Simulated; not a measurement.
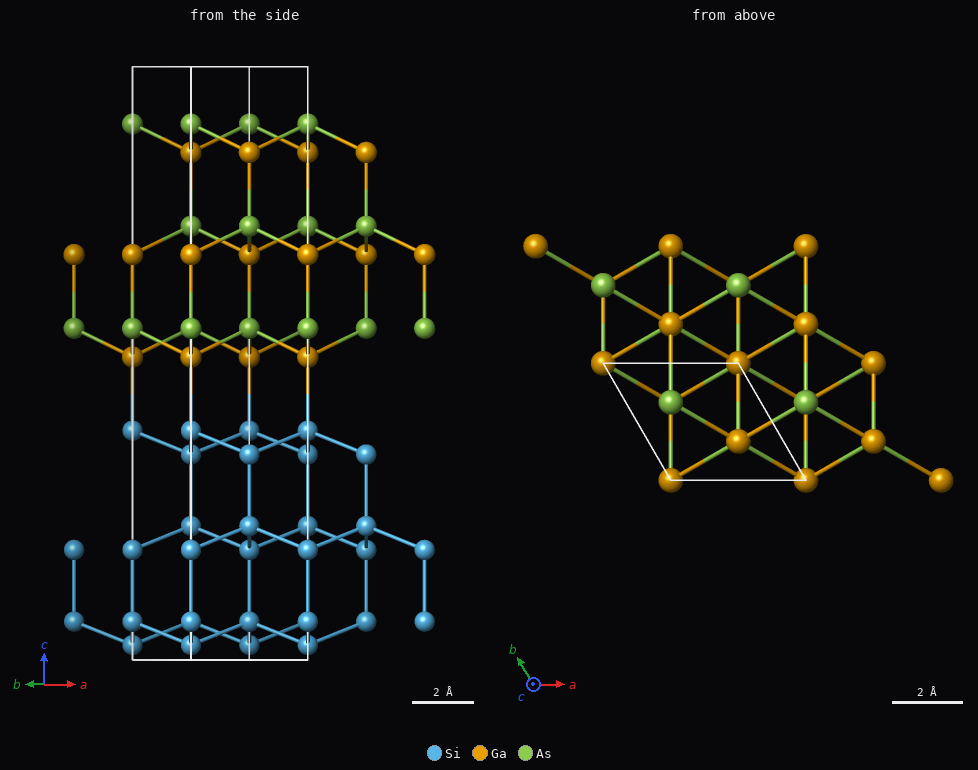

A ball-and-stick picture of a periodic stack of two materials, seen from the side and from above; the box is the simulation cell in a reduced setting, and 2×2 cells are drawn in the plane (a layer on the cell's face shows at both ends).

**Describe the two parts of the stack.**

Si (1 1 1) (Fd-3m, 6 atoms) and GaAs (1 1 1) (F-43m, 6 atoms).

**Give the in-plane cell and the period of the stack.**

The in-plane vectors are 3.87 and 3.87 Å long, those of Si, to which GaAs is strained; the stack repeats after 19.6 Å.

The atoms and the stacking vector were relaxed with DFT PBE, scalar-relativistic, plane waves, PAW, the in-plane cell held. The two parents, named as they started, are listed structures, not always the stable forms, and thin layers can change their stacking on relaxation.

Cost: the PBE cell relaxation behind this (12 atoms in its input) took 1.9 min on one thread of AMD EPYC 9R45 (Zen 5), with a peak memory of 0.97 GiB. The host was shared with other jobs. The program was a development build.
